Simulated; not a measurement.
# K3MoS: a trial structure relaxed, part 2 of 3

Aim: relax a trial structure of K3MoS and see where it ends.

DFT PBE, scalar-relativistic, plane waves, PAW. Earlier steps stand in the parts before.

### Step 3. Full relaxation

File input.yaml:

```yaml
crystal:
  lattice:
    - [5.07956446, 0.0, 0.0]
    - [0.0, 5.07956446, 0.0]
    - [0.0, 0.0, 5.07956446]
  atoms:
    - { symbol: K, position: [0.0, 0.5, 0.0] }
    - { symbol: K, position: [0.0, 0.0, 0.5] }
    - { symbol: K, position: [0.5, 0.0, 0.0] }
    - { symbol: Mo, position: [0.0, 0.0, 0.0] }
    - { symbol: S, position: [0.5, 0.5, 0.5] }
basis:
  ecutwfc: 420
kpoints:
  mp_grid: { grid: [8, 8, 8] }
hamiltonian:
  xc: pbe
scf:
  occupations: { method: gaussian, width: 0.1 }
output:
  forces: true
  stress: true
  eigenvalues: true
  write_density: true
  write_potential: true
  elf: true
  volumetric_format: npy
relax:
  adjacent_minimum: "off"
  f_tol: 0.01
  max_steps: 80
  cell: { stress_tol: 0.05 }
```

Started as:

```
$ dft run input.yaml --threads 1 --pin off --max-ram 2048MiB --backend cpu --events-out ev --progress --plain --runs-dir out
```

Output:

```text
Warning: RAYON_NUM_THREADS=1 ignored (pool sized by the plan → 1); use --threads N
Engine: dft, aarch64-unknown-linux-gnu
Pseudopotentials: kind: paw
Pseudopotential: K, paw, valence charge 9, recommended cutoff 420 eV (normal), K.paw
Pseudopotential: Mo, paw, valence charge 14, recommended cutoff 420 eV (normal), Mo.paw
Pseudopotential: S, paw, valence charge 6, recommended cutoff 420 eV (normal), S.paw
Functional definition: PBE
  parameter kappa = 0.804
  parameter beta = 0.06672455060314922
  exchange = pbe_x(kappa = kappa, mu = beta*pi^2/3)
  correlation = pbe_c(beta = beta)
Crystal: 5 atoms, lattice volume = 131.063 Å³
Basis set: ecut = 420 eV, 2553 PW (Γ), exchange–correlation on 72×72×72 points (8 copies of the dense FFT grid, shifted against one another)
Bands: 29, of which v1, the nominal top of the filled ones, is band 24 counted from 1 (23 counted from 0)
Symmetry: 48 space group operations
Space group: Pm-3m (ITA 221), of the structure as read, at distance tolerance 5.1e-5 Å
k-points: 35 of 512
Non-local potential: K, projectors of the file, l = 0: 3, l = 1: 2, l = 2: 2
Non-local potential: Mo, projectors of the file, l = 0: 3, l = 1: 2, l = 2: 2, l = 3: 1
Non-local potential: S, projectors of the file, l = 0: 2, l = 1: 2, l = 2: 2
PAW form: soft (Blöchl's): semilocal exchange-correlation on the pseudo side does not see the compensation charge
PAW one-centre angular grid: K, 110 points (default); XC on 64 Gauss nodes
PAW one-centre angular grid: Mo, 590 points (default); XC on 64 Gauss nodes
PAW one-centre angular grid: S, 110 points (default); XC on 64 Gauss nodes
Initial density: superposition of atomic densities (neutral atoms: chi_scale 0, normalization atom), corrected by the library's trained network
Initial wavefunctions: pseudopotential atomic-orbital guess
Functional: x = pbe(κ = 0.804, μ = 0.2195149727645171), c = pbe(β = 0.06672455060314922)
SCF iter   1: F=—  HF=-10463.766441 eV  |F-HF|=—  |Δ(HF+E_count)|=         —  Δρ=2.36e-2  dr2=1.46e0  ethr=1.77e-3  ⟨swp⟩=6.9  Hψ=4393  notcnv=0
preconditioner: auto → LDOS  [metal: Δε(μ)=0.027 eV  Ē_g=11.401 eV  σ=0.100 eV  W_gap=0.15  n_scr=26 (ndim 8)  ℏωp=18.6 eV  f_vac=0.021  D(μ)=6.72/eV (n_scr^D=80)  β→1.0]
SCF iter   2: F=—  HF=-10463.515514 eV  |F-HF|=—  |Δ(HF+E_count)|=   2.51e-1  Δρ=9.43e-3  dr2=1.94e-1  ethr=1.77e-3  ⟨swp⟩=2.1  Hψ=1586  notcnv=0  defer=22
SCF iter   3: F=—  HF=-10463.532455 eV  |F-HF|=—  |Δ(HF+E_count)|=   1.69e-2  Δρ=6.79e-3  dr2=1.08e-1  ethr=4.13e-4  ⟨swp⟩=2.4  Hψ=1800  notcnv=0  defer=22
SCF iter   4: F=—  HF=-10463.517357 eV  |F-HF|=—  |Δ(HF+E_count)|=   1.51e-2  Δρ=1.52e-3  dr2=3.57e-3  ethr=2.31e-4  ⟨swp⟩=2.0  Hψ=1220  notcnv=0  defer=22
SCF iter   5: F=—  HF=-10463.517157 eV  |F-HF|=—  |Δ(HF+E_count)|=   2.00e-4  Δρ=3.70e-4  dr2=1.92e-4  ethr=7.59e-6  ⟨swp⟩=2.0  Hψ=1786  notcnv=0  defer=20
SCF iter   6: F=—  HF=-10463.517179 eV  |F-HF|=—  |Δ(HF+E_count)|=   2.22e-5  Δρ=1.13e-4  dr2=2.77e-5  ethr=4.08e-7  ⟨swp⟩=2.8  Hψ=1725  notcnv=0  defer=20
SCF iter   7: F=—  HF=-10463.517274 eV  |F-HF|=—  |Δ(HF+E_count)|=   9.55e-5  Δρ=2.21e-5  dr2=7.29e-7  ethr=5.88e-8  ⟨swp⟩=2.5  Hψ=1711  notcnv=0  defer=20
SCF iter   8: F=-10463.517275 eV  HF=-10463.517275 eV  |F-HF|=1.55e-9  |Δ(HF+E_count)|=   1.90e-7  Δρ=3.18e-6  dr2=2.05e-8  ethr=2.13e-10  ⟨swp⟩=12.2  Hψ=7145  notcnv=0
SCF 1 converged in 8 iterations: F = -10463.517275 eV  dr2 = 2.05e-8
relax step   1: F+E_penalty+E_count = -10463.51727454 eV  Δ(F+E_penalty+E_count) = +0.000e0 eV  max|allowed force component| = 5.659e-29 eV/Å  Δτ_max = 0.0000 Å  P = +4.375 GPa  Ω = 131.063 Å³  (8 SCF iters, dr2 threshold 1.00e-7 eV, accepted)
Crystal: 5 atoms, lattice volume = 142.800 Å³
Basis set: ecut = 420 eV, 2801 PW (Γ), exchange–correlation on 72×72×72 points (8 copies of the dense FFT grid, shifted against one another)
Initial density: handed on by an earlier stage of this run
Initial wavefunctions: those handed on with the density
iter 1 solved again at ethr=4.48e-4 eV; its pass at ethr=3.10e-3 eV (dr2=2.11e-1 eV) is discarded
SCF iter   1: F=—  HF=-10463.791800 eV  |F-HF|=—  |Δ(HF+E_count)|=         —  Δρ=6.82e-3  dr2=2.07e-1  ethr=4.48e-4  ⟨swp⟩=1.0  Hψ=5088  notcnv=0
preconditioner: auto → LDOS  [metal: Δε(μ)=0.027 eV  Ē_g=10.985 eV  σ=0.100 eV  W_gap=0.15  n_scr=26 (ndim 8)  ℏωp=17.9 eV  f_vac=0.038  D(μ)=7.61/eV (n_scr^D=80)  β→1.0]
SCF iter   2: F=—  HF=-10463.768635 eV  |F-HF|=—  |Δ(HF+E_count)|=   2.32e-2  Δρ=3.05e-3  dr2=4.59e-2  ethr=4.40e-4  ⟨swp⟩=1.0  Hψ=1015  notcnv=0
SCF iter   3: F=—  HF=-10463.764440 eV  |F-HF|=—  |Δ(HF+E_count)|=   4.19e-3  Δρ=1.32e-3  dr2=4.44e-3  ethr=9.77e-5  ⟨swp⟩=1.5  Hψ=1047  notcnv=0
SCF iter   4: F=—  HF=-10463.763967 eV  |F-HF|=—  |Δ(HF+E_count)|=   4.74e-4  Δρ=3.42e-4  dr2=1.96e-4  ethr=9.45e-6  ⟨swp⟩=1.9  Hψ=1238  notcnv=0
SCF iter   5: F=—  HF=-10463.764120 eV  |F-HF|=—  |Δ(HF+E_count)|=   1.53e-4  Δρ=1.53e-4  dr2=4.88e-5  ethr=4.16e-7  ⟨swp⟩=2.4  Hψ=1662  notcnv=0
SCF iter   6: F=—  HF=-10463.764121 eV  |F-HF|=—  |Δ(HF+E_count)|=   8.43e-7  Δρ=5.11e-5  dr2=4.94e-6  ethr=1.04e-7  ⟨swp⟩=2.7  Hψ=1748  notcnv=0
SCF iter   7: F=-10463.764120 eV  HF=-10463.764120 eV  |F-HF|=8.45e-9  |Δ(HF+E_count)|=   1.00e-6  Δρ=9.79e-6  dr2=1.54e-7  ethr=1.06e-9  ⟨swp⟩=8.5  Hψ=7321  notcnv=0
SCF 2 converged in 7 iterations: F = -10463.764120 eV  dr2 = 1.54e-7
relax step   2: F+E_penalty+E_count = -10463.76411963 eV  Δ(F+E_penalty+E_count) = -2.468e-1 eV  max|allowed force component| = 2.044e-30 eV/Å  Δτ_max = 0.0000 Å  P = +2.530 GPa  Ω = 142.800 Å³  energy of the carried Pulay correction = -4.060e-4 eV  (7 SCF iters, dr2 threshold 5.00e-7 eV, accepted)
Crystal: 5 atoms, lattice volume = 162.743 Å³
Basis set: ecut = 420 eV, 3191 PW (Γ), exchange–correlation on 72×72×72 points (8 copies of the dense FFT grid, shifted against one another)
iter 1 solved again at ethr=1.36e-3 eV; its pass at ethr=3.10e-3 eV (dr2=6.38e-1 eV) is discarded
SCF iter   1: F=—  HF=-10464.032529 eV  |F-HF|=—  |Δ(HF+E_count)|=         —  Δρ=1.06e-2  dr2=6.29e-1  ethr=1.36e-3  ⟨swp⟩=1.0  Hψ=5102  notcnv=0
preconditioner: auto → LDOS  [metal: Δε(μ)=0.006 eV  Ē_g=10.659 eV  σ=0.100 eV  W_gap=0.03  n_scr=26 (ndim 8)  ℏωp=16.7 eV  f_vac=0.066  D(μ)=8.20/eV (n_scr^D=80)  β→1.0]
SCF iter   2: F=—  HF=-10463.960658 eV  |F-HF|=—  |Δ(HF+E_count)|=   7.19e-2  Δρ=3.98e-3  dr2=5.04e-2  ethr=1.34e-3  ⟨swp⟩=1.9  Hψ=1115  notcnv=0
SCF iter   3: F=—  HF=-10463.959019 eV  |F-HF|=—  |Δ(HF+E_count)|=   1.64e-3  Δρ=1.94e-3  dr2=1.35e-2  ethr=1.07e-4  ⟨swp⟩=1.2  Hψ=1270  notcnv=0
SCF iter   4: F=—  HF=-10463.958407 eV  |F-HF|=—  |Δ(HF+E_count)|=   6.12e-4  Δρ=6.93e-4  dr2=1.36e-3  ethr=2.87e-5  ⟨swp⟩=1.9  Hψ=1146  notcnv=0
SCF iter   5: F=—  HF=-10463.958584 eV  |F-HF|=—  |Δ(HF+E_count)|=   1.76e-4  Δρ=3.50e-4  dr2=3.76e-4  ethr=2.89e-6  ⟨swp⟩=2.0  Hψ=1239  notcnv=0
SCF iter   6: F=—  HF=-10463.958475 eV  |F-HF|=—  |Δ(HF+E_count)|=   1.09e-4  Δρ=1.63e-4  dr2=9.60e-5  ethr=7.99e-7  ⟨swp⟩=1.7  Hψ=1046  notcnv=0
SCF iter   7: F=—  HF=-10463.958467 eV  |F-HF|=—  |Δ(HF+E_count)|=   7.85e-6  Δρ=3.11e-5  dr2=3.29e-6  ethr=2.04e-7  ⟨swp⟩=1.9  Hψ=1130  notcnv=0
SCF iter   8: F=-10463.958467 eV  HF=-10463.958467 eV  |F-HF|=3.10e-8  |Δ(HF+E_count)|=   1.13e-7  Δρ=2.64e-6  dr2=4.23e-8  ethr=1.06e-9  ⟨swp⟩=11.3  Hψ=7458  notcnv=0
SCF 3 converged in 8 iterations: F = -10463.958467 eV  dr2 = 4.23e-8
relax step   3: F+E_penalty+E_count = -10463.95846724 eV  Δ(F+E_penalty+E_count) = -1.943e-1 eV  max|allowed force component| = 7.823e-30 eV/Å  Δτ_max = 0.0000 Å  P = +0.787 GPa  Ω = 162.743 Å³  energy of the carried Pulay correction = -1.022e-3 eV  (8 SCF iters, dr2 threshold 5.00e-7 eV, accepted)
[... from here on, the SCF cycles and remarks between the steps are left out ...]
relax step   4: F+E_penalty+E_count = -10463.99152196 eV  Δ(F+E_penalty+E_count) = -3.305e-2 eV  max|allowed force component| = 8.809e-30 eV/Å  Δτ_max = 0.0000 Å  P = +0.236 GPa  Ω = 173.671 Å³  energy of the carried Pulay correction = -1.326e-3 eV  (8 SCF iters, dr2 threshold 5.00e-7 eV, accepted)
relax step   5: F+E_penalty+E_count = -10463.99629350 eV  Δ(F+E_penalty+E_count) = -4.772e-3 eV  max|allowed force component| = 4.076e-30 eV/Å  Δτ_max = 0.0000 Å  P = +0.047 GPa  Ω = 179.448 Å³  energy of the carried Pulay correction = -1.478e-3 eV  (7 SCF iters, dr2 threshold 1.39e-7 eV, accepted)
relax step   6: F+E_penalty+E_count = -10463.99649478 eV  Δ(F+E_penalty+E_count) = -2.013e-4 eV  max|allowed force component| = 1.407e-29 eV/Å  Δτ_max = 0.0000 Å  P = +0.006 GPa  Ω = 180.932 Å³  energy of the carried Pulay correction = -1.516e-3 eV  (9 SCF iters, accepted)
relax step   7: F+E_penalty+E_count = -10464.00835395 eV  Δ(F+E_penalty+E_count) = -1.186e-2 eV  max|allowed force component| = 2.277e-29 eV/Å  Δτ_max = 0.0000 Å  P = +0.143 GPa  Ω = 180.932 Å³  stress off target by 1.43e-1 GPa  SCF on the basis re-selected at this cell (its energy is not comparable with the rows above)  (9 SCF iters)
relax step   8: F+E_penalty+E_count = -10464.01153370 eV  Δ(F+E_penalty+E_count) = -3.180e-3 eV  max|allowed force component| = 4.173e-30 eV/Å  Δτ_max = 0.0000 Å  P = +0.064 GPa  Ω = 186.191 Å³  energy of the carried Pulay correction = -1.400e-4 eV  (8 SCF iters, dr2 threshold 5.10e-8 eV, accepted)
relax step   9: F+E_penalty+E_count = -10464.01240924 eV  Δ(F+E_penalty+E_count) = -8.755e-4 eV  max|allowed force component| = 1.712e-29 eV/Å  Δτ_max = 0.0000 Å  P = +0.011 GPa  Ω = 190.662 Å³  energy of the carried Pulay correction = -2.955e-4 eV  (8 SCF iters, dr2 threshold 1.02e-8 eV, accepted)
relax step  10: F+E_penalty+E_count = -10464.01240614 eV  Δ(F+E_penalty+E_count) = +3.095e-6 eV  max|allowed force component| = 3.648e-30 eV/Å  Δτ_max = 0.0000 Å  P = +0.001 GPa  Ω = 191.662 Å³  energy of the carried Pulay correction = -3.356e-4 eV  (9 SCF iters, accepted)
iter 1 solved again at ethr=9.34e-7 eV; its pass at ethr=3.10e-3 eV (dr2=4.39e-4 eV) is discarded
SCF iter   1: F=—  HF=-10464.012153 eV  |F-HF|=—  |Δ(HF+E_count)|=         —  Δρ=6.79e-5  dr2=4.43e-7  ethr=9.34e-7  ⟨swp⟩=3.0  Hψ=6665  notcnv=0
eigensolver tolerance schedule: the retry pair's looser diagonalisation over-reported the residual by 990.22 of it (diagonalisation noise at 0.43 of the residual, at the tolerance the schedule requests for it); recorded, not acted on — ethr = c·dr2/N_el stays at c = 1.0e-1
preconditioner: auto → LDOS  [metal: Δε(μ)=0.005 eV  Ē_g=10.200 eV  σ=0.100 eV  W_gap=0.03  n_scr=26 (ndim 8)  ℏωp=15.4 eV  f_vac=0.076  D(μ)=16.37/eV (n_scr^D=202)  β→1.0]
SCF iter   2: F=—  HF=-10464.012640 eV  |F-HF|=—  |Δ(HF+E_count)|=   4.87e-4  Δρ=5.08e-6  dr2=4.00e-8  ethr=9.42e-10  ⟨swp⟩=2.4  Hψ=1888  notcnv=0
SCF iter   3: F=—  HF=-10464.012640 eV  |F-HF|=—  |Δ(HF+E_count)|=   1.07e-8  Δρ=1.58e-6  dr2=8.02e-9  ethr=8.50e-11  ⟨swp⟩=2.0  Hψ=1854  notcnv=0
SCF iter   4: F=—  HF=-10464.012640 eV  |F-HF|=—  |Δ(HF+E_count)|=   1.00e-8  Δρ=5.84e-7  dr2=1.30e-9  ethr=1.71e-11  ⟨swp⟩=2.0  Hψ=1270  notcnv=0
SCF iter   5: F=—  HF=-10464.012640 eV  |F-HF|=—  |Δ(HF+E_count)|=  3.40e-10  Δρ=3.65e-7  dr2=5.15e-10  ethr=2.77e-12  ⟨swp⟩=1.9  Hψ=1460  notcnv=0
SCF iter   6: F=—  HF=-10464.012640 eV  |F-HF|=—  |Δ(HF+E_count)|=  1.60e-10  Δρ=2.04e-7  dr2=1.92e-10  ethr=1.09e-12  ⟨swp⟩=2.0  Hψ=1173  notcnv=0
SCF iter   7: F=-10464.012640 eV  HF=-10464.012640 eV  |F-HF|=4.55e-11  |Δ(HF+E_count)|=  9.09e-12  Δρ=1.03e-7  dr2=4.68e-11  ethr=1.00e-12  ⟨swp⟩=4.2  Hψ=4411  notcnv=0
SCF 11 converged in 7 iterations: F = -10464.012640 eV  dr2 = 4.68e-11
relax step  11: F+E_penalty+E_count = -10464.01264044 eV  Δ(F+E_penalty+E_count) = -2.343e-4 eV  max|allowed force component| = 3.596e-30 eV/Å  Δτ_max = 0.0000 Å  P = -0.003 GPa  Ω = 191.662 Å³  stress off target by 2.54e-3 GPa  SCF on the basis re-selected at this cell (its energy is not comparable with the rows above)  (7 SCF iters)
basis re-selected at this cell: Δ(F+E_penalty+E_count) = -2.343e-4 eV, ΔP = -0.003 GPa vs the last step (what re-selecting the basis moved, of the pressure what is left beyond the Pulay correction that the steps carried, after the strain that the cell walked since its last selection, with what the two solves' SCF thresholds leave and, on support functions, any second-order correction that the steps lacked; it is no measure of the basis error at this ecutwfc). This SCF's stress stands 2.54e-3 GPa from its target on what of the cell is left free (relax.cell.stress_tol is 5.00e-2 GPa) and its largest allowed force component is 3.60e-30 eV/Å (relax.f_tol is 1.00e-2 eV/Å): within both
SCF converged after 7 iterations
Free energy (F): -10464.012640 eV
Harris-Foulkes:  -10464.012640 eV  (|F-HF|=4.55e-11)
Internal energy: -10463.930800 eV  (E = F + TS)
E sigma→0 (E₀):  -10463.971720 eV
Entropy (-TS):   -0.081841 eV (-16.368 meV/atom)
Fermi energy:    3.482826 eV
--- Per-component energies (eV) ---
  E_band       = -625.486373
  E_kinetic    = 1310.049096
  E_local      = -4151.882400  (includes V_loc(G=0)·N_el)
  E_nonlocal   = 218.701458
  E_hartree    = 1520.010019
  E_xc         = -680.162352
  E_vxc        = -803.082849  (∫ρ·V_xc dr)
  E_paw        = -6149.663620  (= ΣΔE_a)
  E_vpaw       = -239.292120  (= ΣTr[D̂ρ^β])
  E_aug_tail   = 0.000032  (compensation charges beyond the density's cutoff)
  E_ewald      = -2530.983033
  E_smearing   = -0.081841  (= −TS)
  E_closure    = -0.000000  (closes the sum)
  Σ components = -10464.012640   (vs F -10464.012640, Δ=0.00e0)
--- Forces (eV/Å), atoms counted from 1 ---
  atom   1  K     -0.00000000     0.00000000    -0.00000000
  atom   2  K      0.00000000    -0.00000000     0.00000000
  atom   3  K     -0.00000000     0.00000000    -0.00000000
  atom   4  Mo     0.00000000     0.00000000    -0.00000000
  atom   5  S     -0.00000000    -0.00000000     0.00000000
  max |Σ_I F_I| component: 3.06e-30 eV/Å
--- Stress (GPa, compression-positive) ---
       -0.002540       0.000000      -0.000000
        0.000000      -0.002540      -0.000000
       -0.000000      -0.000000      -0.002540
  P = ⅓ Tr σ = -0.0025 GPa (-0.025 kbar)
--- Band table (eV; the first three rows and the last of 35) ---
  k-point 0: bands = ["-56.4213", "-30.6246", "-30.6246", "-30.6246", "-27.1195", "-27.0937", "-27.0937", "-10.8423", "-10.8423", "-10.8423", "-10.5257", "-10.5257", "-10.5257", "-10.5223", "-10.5223", "-10.5223", "-6.6777", "1.9915", "2.9889", "2.9889", "2.9889", "3.0617", "3.0617", "3.0617", "3.1731", "3.1731", "6.3992", "7.0955", "7.0955"]
  k-point 1: bands = ["-56.4213", "-30.6258", "-30.6246", "-30.6246", "-27.1178", "-27.0937", "-27.0928", "-10.8515", "-10.8403", "-10.8403", "-10.5319", "-10.5274", "-10.5274", "-10.5233", "-10.5233", "-10.5227", "-6.6750", "2.0140", "2.9228", "2.9228", "2.9924", "3.0653", "3.1645", "3.1645", "3.1764", "3.2602", "6.3317", "7.1143", "7.1663"]
  k-point 2: bands = ["-56.4213", "-30.6287", "-30.6246", "-30.6246", "-27.1144", "-27.0937", "-27.0899", "-10.8748", "-10.8354", "-10.8354", "-10.5455", "-10.5335", "-10.5335", "-10.5238", "-10.5237", "-10.5237", "-6.6685", "2.0180", "2.8624", "2.8624", "3.0739", "3.0972", "3.1844", "3.3190", "3.3190", "3.4846", "5.9924", "7.3103", "7.3103"]
  k-point 34: bands = ["-56.4212", "-30.6328", "-30.6328", "-30.6328", "-27.0845", "-27.0845", "-27.0845", "-11.0682", "-10.8267", "-10.8267", "-10.6299", "-10.6299", "-10.6299", "-10.4608", "-10.4608", "-10.4608", "-6.6554", "2.6858", "2.6858", "2.6858", "3.7330", "3.7330", "3.7330", "4.2315", "4.2315", "4.4573", "5.1178", "5.1178", "5.1178"]
--- Relaxed structure (9 steps of the walk, 9 accepted, 2 SCFs on fresh bases) ---
  F+E_penalty+E_count = -10464.01264044 eV   max|allowed force component| = 3.596e-30 eV/Å   (the final SCF, on the basis selected at the relaxed cell)
  cell:  # Å, volume = 191.6620 Å³
    - [5.765611211339028, -7.511126783110218e-33, 2.3111159332646834e-33]
    - [-9.565452057123274e-33, 5.765611211339028, 0.0]
    - [7.703719777548943e-34, 0.0, 5.765611211339028]
  atoms:
    - { symbol: K, position: [7.583051498021447e-34, 0.5, 3.033220599221845e-35] }
    - { symbol: K, position: [3.033220599215783e-34, -1.9210397128332312e-34, 0.5] }
    - { symbol: K, position: [0.5, -2.1738080961006986e-34, -1.2132882396857243e-34] }
    - { symbol: Mo, position: [-2.5276838326893062e-34, 8.59412503101609e-35, 1.819932359526397e-34] }
    - { symbol: S, position: [0.5, 0.5, 0.5] }
```

It took 1.7 min on 1 thread of Arm Neoverse V2, shared host; peak memory 0.49 GiB.

Step by step:

```
step  energy from step 1 (eV/cell)  largest force component (eV/Å)  pressure (GPa)  volume (Å³)
   1                        0.0000                          0.0000            4.37       131.06
   2                       -0.2468                          0.0000            2.53       142.80
   3                       -0.4412                          0.0000            0.79       162.74
   4                       -0.4742                          0.0000            0.24       173.67
   5                       -0.4790                          0.0000            0.05       179.45
   6                       -0.4792                          0.0000            0.01       180.93
   7                       -0.4911                          0.0000            0.14       180.93
   8                       -0.4943                          0.0000            0.06       186.19
   9                       -0.4951                          0.0000            0.01       190.66
  10                       -0.4951                          0.0000            0.00       191.66
  11                       -0.4954                          0.0000            0.00       191.66
```

Step 1 is the start. Steps 7, 11 each repeat the geometry before them on a plane-wave basis chosen anew, so the energy can jump there without any move.

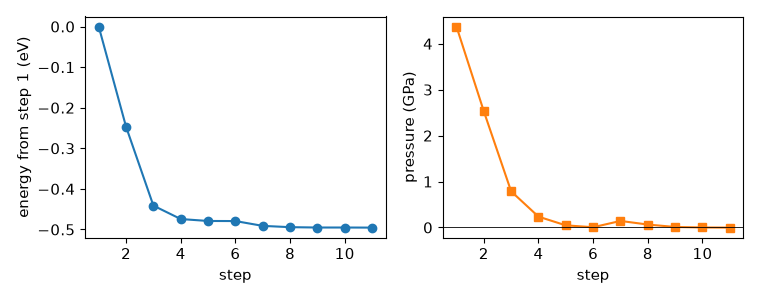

Energy and pressure along the relaxation.

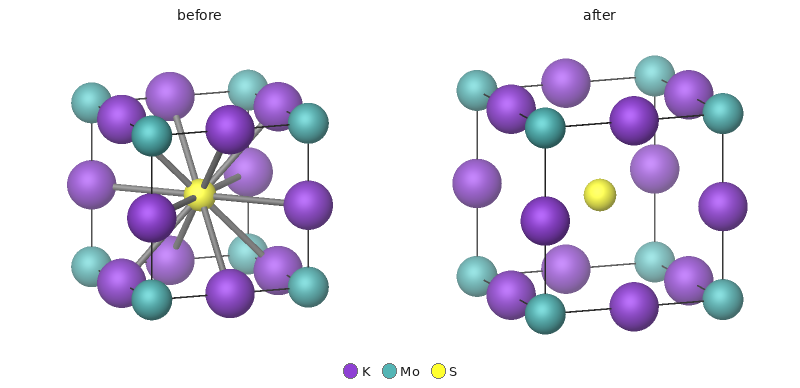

Before and after, at one scale.

|  | before | after | change |
| --- | --- | --- | --- |
| a (Å) | 5.080 | 5.766 | +13.5 % |
| b (Å) | 5.080 | 5.766 | +13.5 % |
| c (Å) | 5.080 | 5.766 | +13.5 % |
| volume (Å³/atom) | 26.21 | 38.33 | +46.2 % |
| shortest distance (Å) | 2.540 | 2.883 | +13.5 % |
| space group (0.01 Å) | Pm-3m | Pm-3m | same |

Forces and stress were held to the start's 48 operations: a distortion of lower symmetry was not tested.

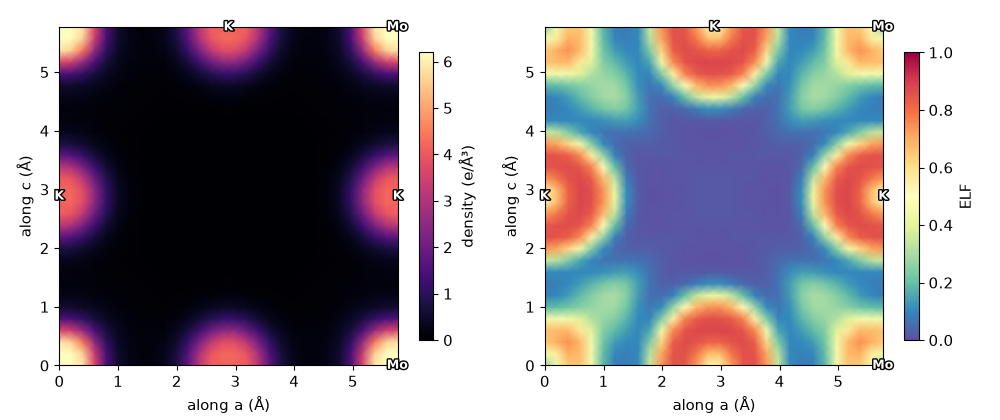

Density (left) and ELF (right) in a lattice plane of the grid's cell (edges 5.77 and 5.77 Å, at 0.000 of the third edge), which holds K and Mo. Only atoms in the plane are labelled. Both are smooth fields of the valence electrons: close to the nuclei they are not physical.

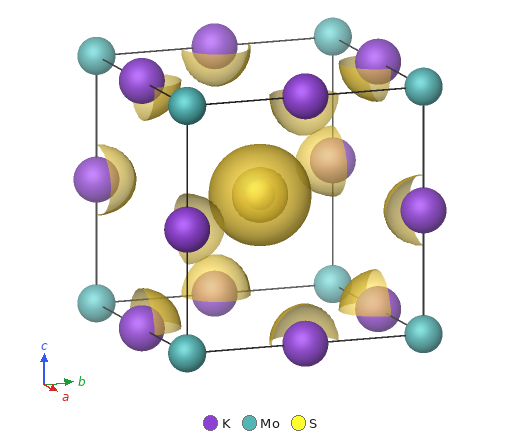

Surface of ELF = 0.81, drawn in one cell.

The highest ELF values outside the cores: 0.87 in the shell around S, 0.9 Å from S.

(Part 2 of 3 ends here.)
